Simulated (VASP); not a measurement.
# Bands of TlBiSe₂ along high-symmetry lines

TlBiSe₂ in the trigonal space group R3̄m, with a = 4.282 Å and c = 22.755 Å. The plot shows bands computed with LDA and spin–orbit coupling in VASP (a plane-wave cutoff of 350 eV and 6 × 6 × 6 k-points). Dots are the computed points. Zero is the top of the valence band.

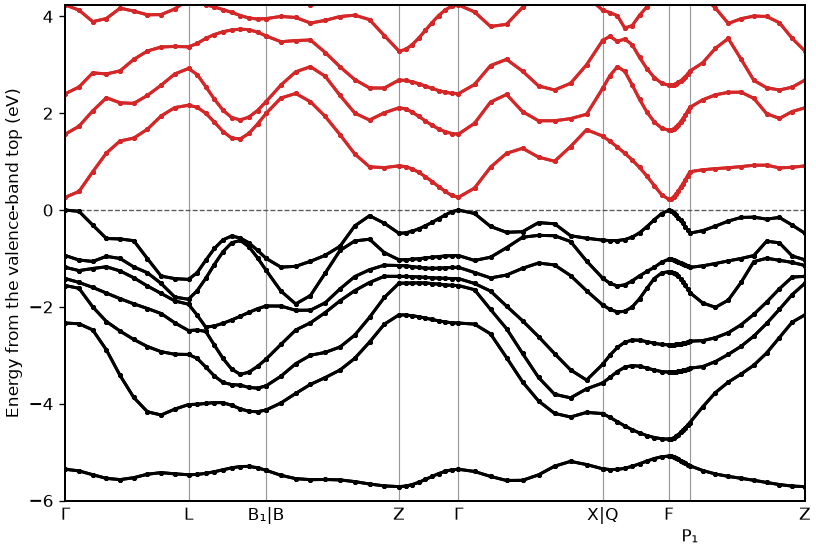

Along this path the valence-band top lies at Γ and the conduction-band bottom at F. The gap is 0.22 eV, only 4 meV less than the smallest vertical one. Another maximum, at F, lies only 4 meV lower. The uppermost set of filled bands, six in number, spans 4.7 eV on these lines. A gap of 0.3 eV parts them from the next set. LDA as a rule gives too small a gap, so the measured one is probably larger.

Measured cost: 92 s on 8 MPI ranks of Intel Xeon Platinum 8259CL at 2.50GHz (Skylake/Cascade Lake), shared host (VASP, SCF and bands, LDA, spin-orbit, TlBiSe2, 4 atoms, k-mesh 6×6×6, cutoff 350 eV).
